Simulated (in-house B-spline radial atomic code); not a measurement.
**Np⁷⁸⁺: excited configurations**

Wanted: excitation energies of Np⁷⁸⁺ as differences of total energies (ΔSCF).

The numbers are computed with in-house B-spline radial atomic code version 1 (Dirac-Hartree-Fock, average of configuration, Fermi nucleus, basis-set limit), except any that are marked as measured or tabulated.

**1. What is computed**

- element: neptunium (Z = 93)
- charge: +78
- electrons: 15
- configuration: [Ne] 3s2 3p3
- Hamiltonian: Dirac-Coulomb
- nucleus: Fermi, rms radius 5.744 fm

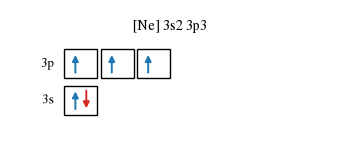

The shells outside the core, filled by Hund's rule for the drawing.

The boxes draw the filling by Hund's rule, which heavy ions in jj coupling don't follow; these runs average over all states of the configuration.

Settings, as recorded:

```ini
Z = 93
electrons = 15.0
configuration = [Ne] 3s2 3p3
hamiltonian = dirac
method = hf
spin_polarised = False
nucleus = fermi
rms_radius = 5.743554869145866
mass_number = 237
atomic_mass = 237.04817164
speed_of_light = 137.035999084
```

The reference is known from an earlier run: -20764.802578 hartree in all. Up to eight levels, counted from the top:

```tsv
orbital	occupation	energy (eV)	<r> (bohr)
1s1/2	2	-126929.8	0.01343
2s1/2	2	-29662.7	0.05498
2p1/2	2	-28912.6	0.04450
2p3/2	4	-24778.3	0.05449
3s1/2	2	-11863.6	0.1356
3p1/2	1	-11600.8	0.1263
3p3/2	2	-10487.0	0.1413
```

**2. [Ne] 3s1 3p3 7f1**

Changes to the settings of step 1:

```diff
@@ -2,3 +2,3 @@
 electrons = 15.0
-configuration = [Ne] 3s2 3p3
+configuration = [Ne] 3s1 3p3 7f1
 hamiltonian = dirac
```

Results of the run (chosen fields of its result record, rounded):

```text
status: converged
iterations: 7
energy [hartree]: {"total": -20393.4492741, "kinetic": 26416.4661995, "nuclear": -48141.2499981, "coulomb": 1531.06797158, "exact_exchange": -199.733447112}
breit [hartree]: {"gaunt": 33.62176, "retardation": -3.004813, "frequency_dependence": -0.928515}
qed [hartree]: {"self_energy": 34.32781, "uehling": -8.787844, "wichmann_kroll": 0.4736273}
total_with_corrections [hartree]: -20337.7145001
orbitals [hartree, bohr; first row names the columns]:
  - ["name", "occ", "eps", "<r>"]
  - ["1s1/2", 2.0, -4672.7641, 0.013432]
  - ["2s1/2", 2.0, -1096.4829, 0.054985]
  - ["2p1/2", 2.0, -1069.497, 0.044465]
  - ["2p3/2", 4.0, -917.25294, 0.054436]
  - ["3s1/2", 1.0, -440.99824, 0.13519]
  - ["3p1/2", 1.0, -430.85727, 0.1259]
  - ["3p3/2", 2.0, -389.5796, 0.1408]
  - ["7f5/2", 0.42857, -64.763114, 0.83735]
  - ["7f7/2", 0.57143, -64.478128, 0.84157]
sum_r [bohr^k]: {"-1": 517.8015, "1": 1.825959, "2": 0.9103477}
energy_minus_base [hartree]: 371.353304
energy_minus_base_with_corrections [hartree]: 370.345728
```

Wall time 0.45 s (1 thread, shared host).

energy_minus_base is the energy less that of the reference run.

**3. Run with [He] 2s2 2p5 3s2 3p3 6p1**

Changes to the settings of step 2:

```diff
@@ -2,3 +2,3 @@
 electrons = 15.0
-configuration = [Ne] 3s1 3p3 7f1
+configuration = [He] 2s2 2p5 3s2 3p3 6p1
 hamiltonian = dirac
```

Main fields:

```text
status: converged
iterations: 7
energy [hartree]: {"total": -19897.1616965, "kinetic": 25901.342116, "nuclear": -47046.0369239, "coulomb": 1432.72837413, "exact_exchange": -185.195262771}
breit [hartree]: {"gaunt": 31.39932, "retardation": -2.748765, "frequency_dependence": -0.7876335}
qed [hartree]: {"self_energy": 34.71303, "uehling": -8.926973, "wichmann_kroll": 0.4801609}
total_with_corrections [hartree]: -19842.9992283
orbitals [hartree, bohr; first row names the columns]:
  - ["name", "occ", "eps", "<r>"]
  - ["1s1/2", 2.0, -4685.3873, 0.013425]
  - ["2s1/2", 2.0, -1102.8599, 0.054793]
  - ["2p1/2", 1.6667, -1077.868, 0.044264]
  - ["2p3/2", 3.3333, -924.63929, 0.05416]
  - ["3s1/2", 2.0, -442.404, 0.13471]
  - ["3p1/2", 1.0, -433.27588, 0.12532]
  - ["3p3/2", 2.0, -391.58816, 0.14017]
  - ["6p1/2", 0.33333, -96.348743, 0.60131]
  - ["6p3/2", 0.66667, -91.770291, 0.63209]
sum_r [bohr^k]: {"-1": 506.0279, "1": 1.687657, "2": 0.5640394}
energy_minus_base [hartree]: 867.640882
energy_minus_base_with_corrections [hartree]: 865.061
```

Run time: 0.32 s. Hardware: 1 thread, shared host.

**4. [Ne] 3s1 3p4**

Changes to the settings of step 3:

```diff
@@ -2,3 +2,3 @@
 electrons = 15.0
-configuration = [He] 2s2 2p5 3s2 3p3 6p1
+configuration = [Ne] 3s1 3p4
 hamiltonian = dirac
```

Main fields:

```text
status: converged
iterations: 7
energy [hartree]: {"total": -20727.4189536, "kinetic": 26810.850434, "nuclear": -48958.9574927, "coulomb": 1627.58883401, "exact_exchange": -206.900728921}
breit [hartree]: {"gaunt": 34.36761, "retardation": -3.122229, "frequency_dependence": -0.9611127}
qed [hartree]: {"self_energy": 34.41314, "uehling": -8.794163, "wichmann_kroll": 0.4741179}
total_with_corrections [hartree]: -20671.0087282
orbitals [hartree, bohr; first row names the columns]:
  - ["name", "occ", "eps", "<r>"]
  - ["1s1/2", 2.0, -4664.4166, 0.013433]
  - ["2s1/2", 2.0, -1089.745, 0.05503]
  - ["2p1/2", 2.0, -1062.5107, 0.044503]
  - ["2p3/2", 4.0, -910.57269, 0.054493]
  - ["3s1/2", 1.0, -436.69701, 0.13557]
  - ["3p1/2", 1.3333, -425.93821, 0.12633]
  - ["3p3/2", 2.6667, -384.93029, 0.14135]
sum_r [bohr^k]: {"-1": 526.5941, "1": 1.124848, "2": 0.1350942}
energy_minus_base [hartree]: 37.3836247
energy_minus_base_with_corrections [hartree]: 37.0515003
```

Wall time 0.23 s (1 thread, shared host).

**5. Run with [Ne] 3s1 3p3 5p1**

Changes to the settings of step 4:

```diff
@@ -2,3 +2,3 @@
 electrons = 15.0
-configuration = [Ne] 3s1 3p4
+configuration = [Ne] 3s1 3p3 5p1
 hamiltonian = dirac
```

Main fields:

```text
status: converged
iterations: 7
energy [hartree]: {"total": -20464.7273796, "kinetic": 26501.1316067, "nuclear": -48317.8878989, "coulomb": 1552.12430729, "exact_exchange": -200.095394765}
breit [hartree]: {"gaunt": 33.76211, "retardation": -3.029798, "frequency_dependence": -0.9349266}
qed [hartree]: {"self_energy": 34.34546, "uehling": -8.789349, "wichmann_kroll": 0.4737392}
total_with_corrections [hartree]: -20408.867364
orbitals [hartree, bohr; first row names the columns]:
  - ["name", "occ", "eps", "<r>"]
  - ["1s1/2", 2.0, -4670.9584, 0.013432]
  - ["2s1/2", 2.0, -1094.9769, 0.054992]
  - ["2p1/2", 2.0, -1067.9406, 0.044471]
  - ["2p3/2", 4.0, -915.75338, 0.054444]
  - ["3s1/2", 1.0, -439.75229, 0.13523]
  - ["3p1/2", 1.0, -429.59809, 0.12592]
  - ["3p3/2", 2.0, -388.35199, 0.14084]
  - ["5p1/2", 0.33333, -141.24872, 0.40593]
  - ["5p3/2", 0.66667, -133.19392, 0.43145]
sum_r [bohr^k]: {"-1": 519.7008, "1": 1.409336, "2": 0.3148854}
energy_minus_base [hartree]: 300.075199
energy_minus_base_with_corrections [hartree]: 299.192864
```

Run time: 0.3 s. Hardware: 1 thread, shared host.

**6. [Ne] 3s1 3p3 7d1**

Changes to the settings of step 5:

```diff
@@ -2,3 +2,3 @@
 electrons = 15.0
-configuration = [Ne] 3s1 3p3 5p1
+configuration = [Ne] 3s1 3p3 7d1
 hamiltonian = dirac
```

Main fields:

```text
status: converged
iterations: 7
energy [hartree]: {"total": -20394.4445025, "kinetic": 26418.2898951, "nuclear": -48143.8777764, "coulomb": 1530.94316087, "exact_exchange": -199.799782068}
breit [hartree]: {"gaunt": 33.64123, "retardation": -3.00962, "frequency_dependence": -0.9287369}
qed [hartree]: {"self_energy": 34.32852, "uehling": -8.787746, "wichmann_kroll": 0.4736222}
total_with_corrections [hartree]: -20338.6945128
orbitals [hartree, bohr; first row names the columns]:
  - ["name", "occ", "eps", "<r>"]
  - ["1s1/2", 2.0, -4672.7349, 0.013432]
  - ["2s1/2", 2.0, -1096.4924, 0.054986]
  - ["2p1/2", 2.0, -1069.4958, 0.044466]
  - ["2p3/2", 4.0, -917.26225, 0.054438]
  - ["3s1/2", 1.0, -441.04826, 0.13519]
  - ["3p1/2", 1.0, -430.90423, 0.1259]
  - ["3p3/2", 2.0, -389.62902, 0.14081]
  - ["7d3/2", 0.4, -65.991723, 0.8585]
  - ["7d5/2", 0.6, -65.331392, 0.86772]
sum_r [bohr^k]: {"-1": 517.8297, "1": 1.85026, "2": 0.9530838}
energy_minus_base [hartree]: 370.358076
energy_minus_base_with_corrections [hartree]: 369.365716
```

Wall time 0.42 s (1 thread, shared host).

**7. The excitation energies**

| net move | configuration | energy above the reference (eV) | with Breit, QED, recoil (eV) | largest <r> (bohr) |
| --- | --- | --- | --- | --- |
| 3s → 3p | [Ne] 3s1 3p4 | 1017.26 | 1008.22 | 0.141 |
| 3s → 5p | [Ne] 3s1 3p3 5p1 | 8165.46 | 8141.45 | 0.431 |
| 3s → 7d | [Ne] 3s1 3p3 7d1 | 10078.0 | 10051.0 | 0.868 |
| 3s → 7f | [Ne] 3s1 3p3 7f1 | 10105.0 | 10077.6 | 0.842 |
| 2p → 6p | [He] 2s2 2p5 3s2 3p3 6p1 | 23609.7 | 23539.5 | 0.632 |

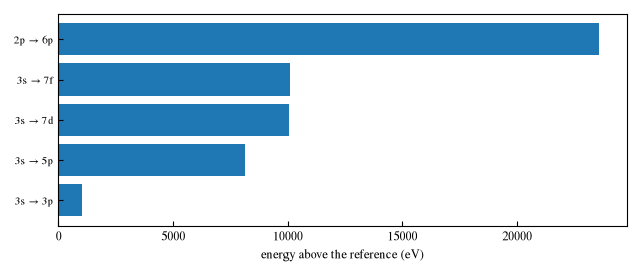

The configurations in order of energy, labelled by the net move of electrons.

Quantum defects of the promoted electron, δ = n − ζ/√(−2ε) with ζ = 79 and ε its orbital energy in hartree:

| promotion | δ |
| --- | --- |
| 3s → 5p | 0.208 |
| 3s → 7d | 0.103 |
| 3s → 7f | 0.050 |
| 2p → 6p | 0.217 |

What this shows: The energies run from 1017.26 eV (3s → 3p) to 23609.7 eV (2p → 6p). 1 of them lies more than 2 % above the ionisation threshold that Koopmans' theorem gives (10487.0 eV), where such states can decay by emitting an electron. Of those tabulated, the defect is largest for 6p (0.22) and least for 7f (0.05). Two partly filled shells share a symmetry and can mix in the average, which may lower the energy, for: 3s → 5p; 2p → 6p. These are averages over configurations, without correlation, not spectroscopic levels.
